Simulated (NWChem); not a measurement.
**M06-2X/cc-pVTZ run of N2 (SMILES N#N)**

Aim: a geometry optimisation of N2. 

Program for the calculation: NWChem 7.3.0.

4 further runs of the same task are left out: 1 that didn't finish, 3 set aside as unsound or not needed.

**Experimental background.**

Huber and Herzberg, Constants of Diatomic Molecules quotes, for the gas: bond length 1.09769 Å.

The runs below are set against these values where they give the same quantity.

**1. Starting point**

N2: 2 atoms, total charge 0, spin state singlet. As SMILES, `N#N`. The shape is that of a PBE0-D4/def2-TZVP optimisation. The run starts from this shape.

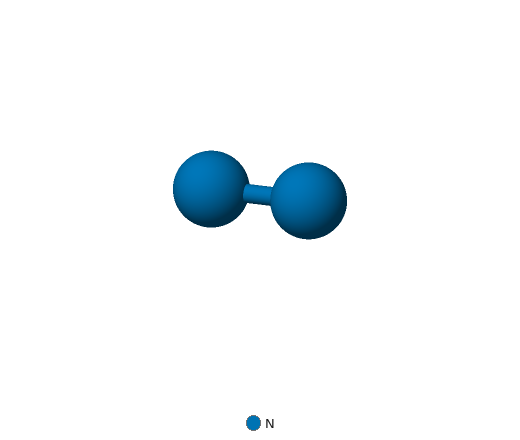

The structure, seen from a chosen angle (nitrogen blue).

**2. A structure relaxation at M06-2X/cc-pVTZ**

run.nw

```
start run
title "N2 M06-2X"
memory 2200 mb

geometry units angstrom
  N      0.465500    -0.150300     0.239800
  N     -0.465500     0.150300    -0.239800
end

basis spherical bse
  * library cc-pVTZ
end

dft
  xc m06-2x
  grid lebedev 75 11
  convergence energy 1e-08
  iterations 100
  mulliken
  noprint "final vectors analysis"
end

driver
  tight
  maxiter 40
end

task dft optimize
```

Launch:

```bash
$ nwchem run.nw > run.out
```

What it wrote:

```text
[...]
 Group name             D4h
[...]
          Wavefunction type:  closed shell.
          No. of atoms     :     2
          No. of electrons :    14
[...]
          Charge           :     0
          Spin multiplicity:     1
[...]
          AO basis - number of functions:    60
[...]
              XC Information
              --------------
                       M06-2X Method XC Functional
                     Hartree-Fock (Exact) Exchange  0.540
                        M06-2X Exchange Functional  1.000
                      M06-2X Correlation Potential  1.000
[...]
 d= 0,ls=0.0,diis     1   -109.5190945855 -1.33D+02  3.06D-03  1.71D-01     0.8
[...]
         Total DFT energy =     -109.532921278330
[...]
  wavefunction    = closed shell
[...]
@    0    -109.53292128  0.0D+00  0.00888  0.00888  0.00000  0.00000      3.1
[...]
         Total DFT energy =     -109.532887815478
[...]
         Total DFT energy =     -109.532944886268
[...]
@    1    -109.53294489 -2.4D-05  0.00006  0.00006  0.00152  0.00263      6.4
[...]
 d= 0,ls=0.0,diis     2   -109.5329448873 -2.76D-10  1.66D-07  4.70D-10     7.0
         Total DFT energy =     -109.532944887324
      One electron energy =     -194.957513128575
           Coulomb energy =       75.241534610401
    Exchange-Corr. energy =      -13.676762354596
 Nuclear repulsion energy =       23.859795985446
[...]
      Total Density - Mulliken Population Analysis
     ---------------------------------------------
    Atom       Charge   Shell Charges
 -----------   ------   -------------------------------------------------------
    1 N    7     7.00   1.95  0.24  0.97  0.62  0.96  1.54  0.63  0.02  0.05  0.01
    2 N    7     7.00   1.95  0.24  0.97  0.62  0.96  1.54  0.63  0.02  0.05  0.01
[...]
         Total DFT energy =   -109.532944887324
[...]
                         DFT ENERGY GRADIENTS
    atom               coordinates                        gradient
                 x          y          z           x          y          z
   1 N       0.000000   0.000000   1.026832    0.000000   0.000000   0.000000
   2 N       0.000000   0.000000  -1.026832    0.000000   0.000000  -0.000000
[...]
@    2    -109.53294489 -1.1D-09  0.00000  0.00000  0.00001  0.00002      7.9
[...]
      Optimization converged
[...]
@    2    -109.53294489 -1.1D-09  0.00000  0.00000  0.00001  0.00002      7.9
[...]
```

Run time: 9 s. Hardware: 1 thread of AMD EPYC 7R43 (Zen 3), shared host; peak memory 0.12 GiB.

Steps, from the record of the run:

```tsv
step	energy from the first frame kept (eV)
0	0.0000
1	-0.0006
2	-0.0006
```

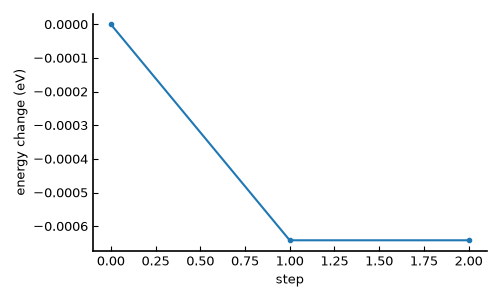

Energy along the run.

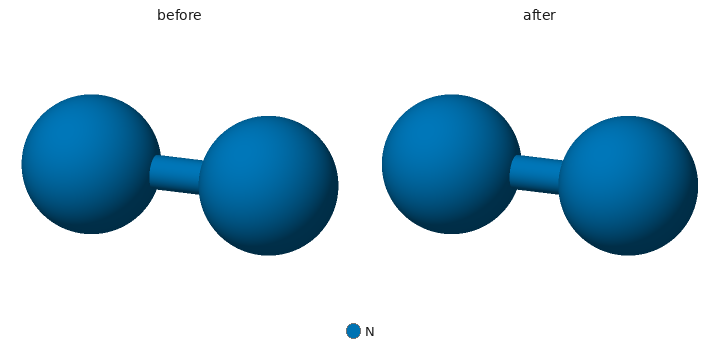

Before and after, at one scale.

After the run. Bond lengths: N1–N2 1.087 Å.

**3. Summary of results**

Level: M06-2X/cc-pVTZ.

```
               quantity          value
total energy at the end  -109.53294 Eh
          dipole moment         0.00 D
            bond length        1.087 Å
```

**Reading.** At the final geometry: Bond lengths: N1–N2 1.087 Å. The optimisation took 3 steps and changed the energy by -0.001 eV. The measured bond length is 1.098 Å (Huber and Herzberg, Constants of Diatomic Molecules); the computed value is 0.011 Å (1.0 %) too low.
